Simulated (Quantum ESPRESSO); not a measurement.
# Simulated XPS, UPS and emission spectra of TlBr, part 15 of 17

What would valence photoemission of TlBr look like, and what sets its shape?

Quantum ESPRESSO 7.5; DFT, PBE, plane waves, ultrasoft GBRV pseudopotentials, scalar-relativistic (the session's first sound run).

So far. Step 13 (Other settings: self-consistent run: diagonalization = …): Against step 2 (now other solver), the free energy stays within 0.05 meV an atom, the gap on the k-mesh stays at 1.86 eV and the pressure goes from 0.52 to 0.45 GPa. The two runs end at the same energy. Step 15 (Projected DOS and spectra: diagonalization = "paro"): The gap from the DOS mesh moves by 0.00 eV at most against the base run, so this change doesn't matter for them.

## (16) Other settings: self-consistent run

The geometry of step 2 again, with the occupations, the smearing width and the solver changed.

This step: DFT, PBE, plane waves, ultrasoft GBRV pseudopotentials, scalar-relativistic; changed: smearing = "mv", degauss = 0.01984, diagonalization = "rmm-davidson" (Quantum ESPRESSO 7.5).

Other settings are tried.

Input file scf.in:

```
&control
  calculation = 'scf'
  prefix = 'pes'
  outdir = './tmp'
  pseudo_dir = './pp'
  tprnfor = .true.
  tstress = .true.
/
&system
  ibrav = 0
  nat = 2
  ntyp = 2
  ecutwfc = 40.0
  ecutrho = 200.0
  occupations = 'smearing'
  nbnd = 18
  smearing = 'mv'
  degauss = 0.01984
/
&electrons
  conv_thr = 1.2e-08
  mixing_beta = 0.5
  electron_maxstep = 120
  diagonalization = 'rmm-davidson'
/
ATOMIC_SPECIES
Tl 204.3800 tl_pbe_v1.2.uspp.F.UPF
Br 79.9040 br_pbe_v1.4.uspp.F.UPF
CELL_PARAMETERS angstrom
 3.980000000 0.000000000 0.000000000
 0.000000000 3.980000000 0.000000000
 0.000000000 0.000000000 3.980000000
ATOMIC_POSITIONS crystal
Tl 0.000000000 0.000000000 0.000000000
Br 0.500000000 0.500000000 0.500000000
K_POINTS automatic
8 8 8 0 0 0
```

The run is started by

```bash
> OMP_NUM_THREADS=1 mpirun -n 4 pw.x -nk 4 -in scf.in > scf.out
```

Log:

```text
[banner, memory and clock lines left out]
Program PWSCF v.7.5 starts

          URL

     Message from routine setup:
     using ibrav=0 with symmetry is DISCOURAGED, use correct ibrav instead

     G-vector sticks info

     bravais-lattice index     =            0
     lattice parameter (alat)  =       7.5211  a.u.
     unit-cell volume          =     425.4473 (a.u.)^3
     number of atoms/cell      =            2
     number of atomic types    =            2
     number of electrons       =        20.00
     number of Kohn-Sham states=           18
     kinetic-energy cutoff     =      40.0000  Ry
     charge density cutoff     =     200.0000  Ry
     scf convergence threshold =      1.2E-08
     mixing beta               =       0.5000
     number of iterations used =            8  plain     mixing
     Exchange-correlation=  SLA  PW   PBX  PBC
                           (   1   4   3   4   0   0   0)

     celldm(1)=   7.521110  celldm(2)=   0.000000  celldm(3)=   0.000000
     celldm(4)=   0.000000  celldm(5)=   0.000000  celldm(6)=   0.000000

     crystal axes: (cart. coord. in units of alat)
               a(1) = (   1.000000   0.000000   0.000000 )
               a(2) = (   0.000000   1.000000   0.000000 )
               a(3) = (   0.000000   0.000000   1.000000 )

     reciprocal axes: (cart. coord. in units 2 pi/alat)
               b(1) = (  1.000000  0.000000  0.000000 )
               b(2) = (  0.000000  1.000000  0.000000 )
               b(3) = (  0.000000  0.000000  1.000000 )

     PseudoPot. # 1 for Tl read from file:
     ./pp/tl_pbe_v1.2.uspp.F.UPF
     Pseudo is Ultrasoft + core correction, Zval = 13.0
     Generated by new atomic code, or converted to UPF format
     Using radial grid of  899 points,  6 beta functions with:
                l(1) =   0
                l(2) =   0
                l(3) =   1
                l(4) =   1
                l(5) =   2
                l(6) =   2
     Q(r) pseudized with  6 coefficients,  rinner =    1.100   1.100   1.100
                                                       1.100   1.100

     PseudoPot. # 2 for Br read from file:
     ./pp/br_pbe_v1.4.uspp.F.UPF
     Pseudo is Ultrasoft + core correction, Zval =  7.0
     Generated by new atomic code, or converted to UPF format
     Using radial grid of  879 points,  6 beta functions with:
                l(1) =   0
                l(2) =   0
                l(3) =   1
                l(4) =   1
                l(5) =   2
                l(6) =   2
     Q(r) pseudized with  8 coefficients,  rinner =    1.100   1.100   1.100
                                                       1.100   1.100

     atomic species   valence    mass     pseudopotential
     Tl               13.00   204.38000     Tl( 1.00)
     Br                7.00    79.90400     Br( 1.00)

     48 Sym. Ops., with inversion, found

   Cartesian axes

     site n.     atom                  positions (alat units)
         1        Tl     tau(   1) = (   0.0000000   0.0000000   0.0000000  )
         2        Br     tau(   2) = (   0.5000000   0.5000000   0.5000000  )

     number of k points=    35  Marzari-Vanderbilt smearing, width (Ry)=  0.0198
                       cart. coord. in units 2pi/alat
        k(    1) = (   0.0000000   0.0000000   0.0000000), wk =   0.0039062
        k(    2) = (   0.0000000   0.0000000   0.1250000), wk =   0.0234375
        k(    3) = (   0.0000000   0.0000000   0.2500000), wk =   0.0234375
        k(    4) = (   0.0000000   0.0000000   0.3750000), wk =   0.0234375
        k(    5) = (   0.0000000   0.0000000  -0.5000000), wk =   0.0117188
        k(    6) = (   0.0000000   0.1250000   0.1250000), wk =   0.0468750
        k(    7) = (   0.0000000   0.1250000   0.2500000), wk =   0.0937500
        k(    8) = (   0.0000000   0.1250000   0.3750000), wk =   0.0937500
        k(    9) = (   0.0000000   0.1250000  -0.5000000), wk =   0.0468750
        k(   10) = (   0.0000000   0.2500000   0.2500000), wk =   0.0468750
        k(   11) = (   0.0000000   0.2500000   0.3750000), wk =   0.0937500
        k(   12) = (   0.0000000   0.2500000  -0.5000000), wk =   0.0468750
        k(   13) = (   0.0000000   0.3750000   0.3750000), wk =   0.0468750
        k(   14) = (   0.0000000   0.3750000  -0.5000000), wk =   0.0468750
        k(   15) = (   0.0000000  -0.5000000  -0.5000000), wk =   0.0117188
        k(   16) = (   0.1250000   0.1250000   0.1250000), wk =   0.0312500
[...]
k(   28) = (   0.2500000   0.2500000  -0.5000000), wk =   0.0468750
        k(   29) = (   0.2500000   0.3750000   0.3750000), wk =   0.0937500
        k(   30) = (   0.2500000   0.3750000  -0.5000000), wk =   0.0937500
        k(   31) = (   0.2500000  -0.5000000  -0.5000000), wk =   0.0234375
        k(   32) = (   0.3750000   0.3750000   0.3750000), wk =   0.0312500
        k(   33) = (   0.3750000   0.3750000  -0.5000000), wk =   0.0468750
        k(   34) = (   0.3750000  -0.5000000  -0.5000000), wk =   0.0234375
        k(   35) = (  -0.5000000  -0.5000000  -0.5000000), wk =   0.0039062

     Dense  grid:    20341 G-vectors     FFT dimensions: (  36,  36,  36)

     Smooth grid:    14531 G-vectors     FFT dimensions: (  32,  32,  32)

     Check: negative core charge=   -0.000005

     Initial potential from superposition of free atoms

     starting charge      19.9951, renormalised to      20.0000

     negative rho (up, down):  5.272E-02 0.000E+00
     Starting wfcs are   13 randomized atomic wfcs +    5 random wfcs

     per-process dynamical memory:    32.4 Mb

     Self-consistent Calculation

     iteration #  1     ecut=    40.00 Ry     beta= 0.50
     Davidson diagonalization with overlap
     ethr =  1.00E-02,  avg # of iterations =  7.5

     Threshold (ethr) on eigenvalues was too large:
     Diagonalizing with lowered threshold

     Davidson diagonalization with overlap
     ethr =  2.83E-04,  avg # of iterations =  4.7

     negative rho (up, down):  5.247E-02 0.000E+00

     total energy              =    -191.91857575 Ry
     estimated scf accuracy    <       0.05640579 Ry

     iteration #  2     ecut=    40.00 Ry     beta= 0.50
     Davidson diagonalization with overlap
     ethr =  2.82E-04,  avg # of iterations =  2.1

     negative rho (up, down):  5.233E-02 0.000E+00

     total energy              =    -191.93270653 Ry
     estimated scf accuracy    <       0.00367123 Ry

     iteration #  3     ecut=    40.00 Ry     beta= 0.50
     RMM-DIIS diagonalization
     ethr =  1.84E-05,  avg # of iterations =  2.8

     negative rho (up, down):  5.199E-02 0.000E+00

[...]
estimated scf accuracy    <       0.00000891 Ry

     iteration #  6     ecut=    40.00 Ry     beta= 0.50
     RMM-DIIS diagonalization
     ethr =  4.46E-08,  avg # of iterations =  3.1

     negative rho (up, down):  5.196E-02 0.000E+00

     total energy              =    -191.93329485 Ry
     estimated scf accuracy    <       0.00000305 Ry

     iteration #  7     ecut=    40.00 Ry     beta= 0.50
     RMM-DIIS diagonalization
     ethr =  1.52E-08,  avg # of iterations =  2.9

     negative rho (up, down):  5.196E-02 0.000E+00

     total energy              =    -191.93329506 Ry
     estimated scf accuracy    <       0.00000108 Ry

     iteration #  8     ecut=    40.00 Ry     beta= 0.50
     RMM-DIIS diagonalization
     ethr =  5.38E-09,  avg # of iterations =  3.1

     negative rho (up, down):  5.196E-02 0.000E+00

     total energy              =    -191.93329531 Ry
     estimated scf accuracy    <       0.00000002 Ry

     iteration #  9     ecut=    40.00 Ry     beta= 0.50
     RMM-DIIS diagonalization
     ethr =  7.52E-11,  avg # of iterations =  4.2

     negative rho (up, down):  5.196E-02 0.000E+00

     total energy              =    -191.93329537 Ry
     estimated scf accuracy    <       0.00000001 Ry

     iteration # 10     ecut=    40.00 Ry     beta= 0.50
     Davidson diagonalization with overlap
     ethr =  6.26E-11,  avg # of iterations =  3.4

     negative rho (up, down):  5.197E-02 0.000E+00

     End of self-consistent calculation

          k = 0.0000 0.0000 0.0000 (  1839 PWs)   bands (ev):

    -8.4461  -4.8157  -4.8157  -4.6390  -4.6390  -4.6390   0.6365   3.9871
     3.9871   3.9871  12.3180  12.3180  12.5171  12.5171  12.5171  16.4456
    18.7658  18.7658

          k = 0.0000 0.0000 0.1250 (  1823 PWs)   bands (ev):

    -8.4133  -4.8141  -4.7965  -4.6476  -4.6476  -4.6378   0.5020   4.0538
     4.0538   4.0725  11.0558  12.2984  12.2984  12.4147  13.3995  17.3293
    18.5089  18.5091

          k = 0.0000 0.0000 0.2500 (  1815 PWs)   bands (ev):

    -8.3317  -4.8103  -4.7502  -4.6689  -4.6689  -4.6359   0.1837   4.2232
     4.2232   4.3686   9.3714  11.7764  11.7764  12.6916  14.8707  17.4006
    18.5469  18.5470

          k = 0.0000 0.0000 0.3750 (  1815 PWs)   bands (ev):

    -8.2463  -4.8068  -4.7058  -4.6900  -4.6900  -4.6339  -0.1237   4.4069
     4.4069   4.8870   7.8878  11.2652  11.2652  13.0773  16.2297  16.8582
    18.8528  19.1450

          k = 0.0000 0.0000-0.5000 (  1840 PWs)   bands (ev):

    -8.2096  -4.8057  -4.6993  -4.6993  -4.6882  -4.6333  -0.2478   4.4880
     4.4880   5.2866   7.1498  11.0560  11.0560  13.3065  15.7377  18.5039
    18.8688  19.8715

          k = 0.0000 0.1250 0.1250 (  1837 PWs)   bands (ev):

    -8.3826  -4.8041  -4.7855  -4.6548  -4.6481  -4.6454   0.4301   3.7093
     4.1138   4.4795  10.6817  11.3898  12.1575  12.9385  14.0419  17.0163
    17.7716  18.7866

          k = 0.0000 0.1250 0.2500 (  1818 PWs)   bands (ev):

    -8.3065  -4.7970  -4.7415  -4.6706  -4.6673  -4.6438   0.2255   3.6117
     4.2656   4.8227   9.2714  11.1892  11.7875  13.2600  15.2582  16.8198
    17.4409  18.2948

          k = 0.0000 0.1250 0.3750 (  1813 PWs)   bands (ev):

    -8.2271  -4.7928  -4.6965  -4.6877  -4.6854  -4.6414  -0.0100   3.8122
     4.4284   4.9916   8.1197  10.9303  11.3897  13.4702  16.5395  17.2147
    17.6225  17.8684

          k = 0.0000 0.1250-0.5000 (  1822 PWs)   bands (ev):

[...]
17.9936  18.3486

          k = 0.0000 0.2500 0.2500 (  1835 PWs)   bands (ev):

[...]
16.6909  19.2914

          k = 0.0000 0.2500 0.3750 (  1824 PWs)   bands (ev):

[...]
17.5048  18.4391

          k = 0.0000 0.2500-0.5000 (  1838 PWs)   bands (ev):

[...]
17.4231  17.7913

          k = 0.0000 0.3750 0.3750 (  1826 PWs)   bands (ev):

[...]
17.1465  18.1863

          k = 0.0000 0.3750-0.5000 (  1812 PWs)   bands (ev):

[...]
16.4403  18.3359

          k = 0.0000-0.5000-0.5000 (  1772 PWs)   bands (ev):

[...]
k = 0.1250 0.1250 0.1250 (  1833 PWs)   bands (ev):

[...]
k = 0.1250 0.1250 0.2500 (  1824 PWs)   bands (ev):

[...]
k = 0.1250 0.1250 0.3750 (  1824 PWs)   bands (ev):

[...]
k = 0.1250 0.1250-0.5000 (  1818 PWs)   bands (ev):

[...]
k = 0.1250 0.2500 0.2500 (  1826 PWs)   bands (ev):

[...]
k = 0.1250 0.2500 0.3750 (  1821 PWs)   bands (ev):

[...]
k = 0.1250 0.2500-0.5000 (  1806 PWs)   bands (ev):

[...]
k = 0.1250 0.3750 0.3750 (  1813 PWs)   bands (ev):

[...]
k = 0.1250 0.3750-0.5000 (  1802 PWs)   bands (ev):

[...]
k = 0.1250-0.5000-0.5000 (  1808 PWs)   bands (ev):

[...]
k = 0.2500 0.2500 0.2500 (  1824 PWs)   bands (ev):

[...]
k = 0.2500 0.2500 0.3750 (  1815 PWs)   bands (ev):

[...]
k = 0.2500 0.2500-0.5000 (  1800 PWs)   bands (ev):

[...]
19.7378  20.3517

          k = 0.2500 0.3750 0.3750 (  1812 PWs)   bands (ev):

[...]
19.4405  20.2192

          k = 0.2500 0.3750-0.5000 (  1810 PWs)   bands (ev):

[...]
20.1997  20.4016

          k = 0.2500-0.5000-0.5000 (  1800 PWs)   bands (ev):

[...]
19.9375  21.1945

          k = 0.3750 0.3750 0.3750 (  1814 PWs)   bands (ev):

    -7.9905  -4.7500  -4.7500  -4.7014  -4.6191  -4.6191   1.6612   3.3313
     3.3313   3.5530   8.1367   8.1367   9.2814  16.0818  16.9673  16.9673
    20.9843  21.5355

          k = 0.3750 0.3750-0.5000 (  1828 PWs)   bands (ev):

    -7.9648  -4.7625  -4.7484  -4.7238  -4.6187  -4.5966   1.9594   3.1963
     3.3321   3.5054   7.7855   8.1127   8.7652  16.4455  17.1237  17.5338
    21.6158  21.8179

          k = 0.3750-0.5000-0.5000 (  1820 PWs)   bands (ev):

    -7.9379  -4.7603  -4.7603  -4.7527  -4.6073  -4.5843   2.3274   3.1802
     3.1802   3.5199   7.8114   7.8114   7.9942  16.8921  17.8283  17.8283
    21.7905  22.0959

          k =-0.5000-0.5000-0.5000 (  1856 PWs)   bands (ev):

    -7.9089  -4.7742  -4.7742  -4.7742  -4.5843  -4.5843   2.5295   3.3728
     3.3728   3.3728   7.4341   7.4341   7.4341  18.1187  18.1187  18.1187
    21.5670  22.1347

     the Fermi energy is     6.4007 ev

!    total energy              =    -191.93329538 Ry
     estimated scf accuracy    <          2.1E-10 Ry
     smearing contrib. (-TS)   =       0.00000000 Ry
     internal energy E=F+TS    =    -191.93329538 Ry

     The total energy is F=E-TS. E is the sum of the following terms:
     one-electron contribution =     -30.65413822 Ry
     hartree contribution      =      28.57388616 Ry
     xc contribution           =     -88.20804680 Ry
     ewald contribution        =    -101.64499653 Ry

     convergence has been achieved in  10 iterations

     negative rho (up, down):  5.197E-02 0.000E+00

     Forces acting on atoms (cartesian axes, Ry/au):

     atom    1 type  1   force =     0.00000000    0.00000000    0.00000000
     atom    2 type  2   force =     0.00000000    0.00000000    0.00000000

     Total force =     0.000000     Total SCF correction =     0.000000

     Computing stress (Cartesian axis) and pressure

     negative rho (up, down):  5.197E-02 0.000E+00
          total   stress  (Ry/bohr**3)                   (kbar)     P=        4.61
   0.00003135   0.00000000   0.00000000            4.61        0.00        0.00
   0.00000000   0.00003135   0.00000000            0.00        4.61        0.00
   0.00000000   0.00000000   0.00003135            0.00        0.00        4.61

     XML data file, charge density, pseudopotentials, collected wavefunctions

                                        0.00s GPU  (     508 calls)
```

It took 6.5 s on 4 MPI ranks of Arm Neoverse V1, shared host; 26 s of CPU time.

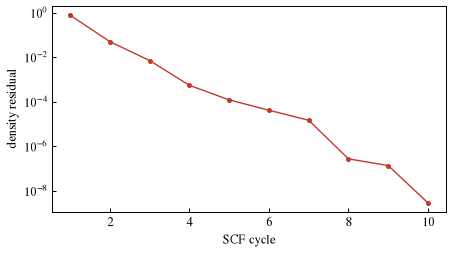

Residual by cycle in this run.

The run finished with changed settings (smearing = "mv", degauss = 0.01984 and diagonalization = "rmm-davidson"); it serves as a test.

(Part 15 of 17 ends here.)

[Logs are printed without paths, hosts, clocks, repeated set-up lines and the standing remarks that a program may print on its own settings, such as how far it seeks lower states.]

[Hosts, paths, dates, database ids (printed as entryN), source tags and the programs' standing remarks are cut or masked in the printed files.]

[Maps of the electrostatic potential energy from the unnamed code leave out the sawtooth potential of an applied field or a dipole correction, so their vacuum need not be flat; work functions include it.]

[Peak lists hold at most the 14 tallest peaks of each spectrum; further lines can be left out.]
